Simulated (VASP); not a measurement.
# Ca: what the fields show

```yaml
crystal:
  lattice:
    - [4.48000, 0.00000, 0.00000]
    - [0.00000, 4.48000, 0.00000]
    - [0.00000, 0.00000, 4.48000]
  atoms:
    - { symbol: Ca, position: [0.00000, 0.00000, 0.00000] }
    - { symbol: Ca, position: [0.50000, 0.50000, 0.50000] }
```

Space group Im-3m.

Method: VASP Kohn-Sham DFT of a periodic cell, PBE, VASP PAW PBE potentials, recommended (VASP).

The density is the valence pseudo-density of a PAW calculation; it isn't the true density close to the nuclei.

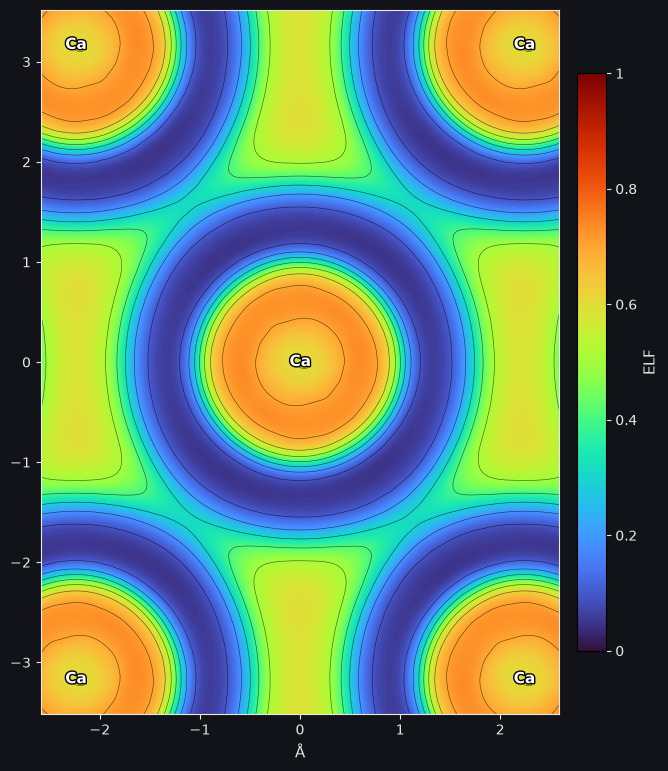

Figure 1. ELF on the (011̄) plane of the conventional cell.

What does the map show?

- The plane passes through Ca nuclei.
- Ca–Ca (3.88 Å): the ELF is about 0.30 at the midpoint (no localised pair shows between them).
- The features right at Ca lie inside the PAW spheres, where the map follows smoothed inner orbitals and isn't to be read closely.

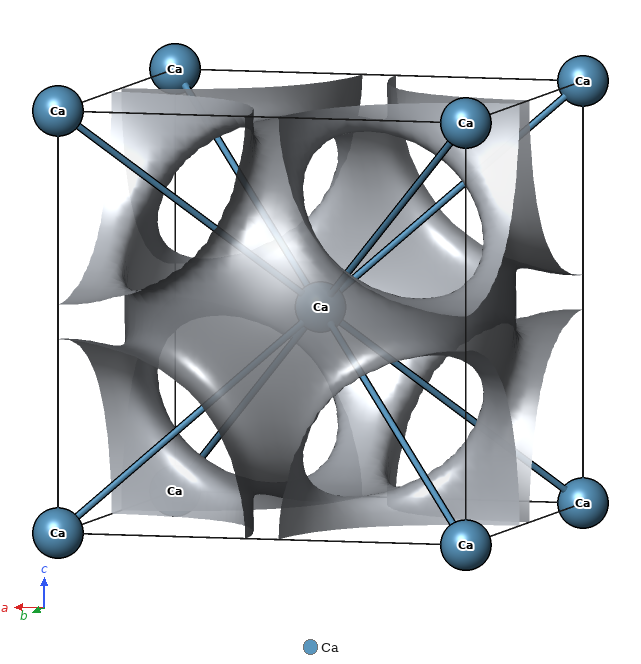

Figure 2. Isosurface of the electron localisation function at 0.55 (grey), seen at an oblique angle. Only the valence region is drawn (cores and ρ < 0.01 e/Å³ removed). Sticks mark near contacts.

Identify the bonds, lone pairs and shells in this picture.

At this value the surface marks out one network that runs through the whole crystal, counted in one cell of 2 atoms. Any copies at cell faces, edges or corners count once. There are no localised bonds or lone pairs at this value.

Cost: the PBE single point behind this took 13 s on one MPI rank of AMD EPYC 7R43 (Zen 3). The command was `mpirun -np 1 vasp_std > vasp.out`. The host was shared with other jobs, which can slow a run.
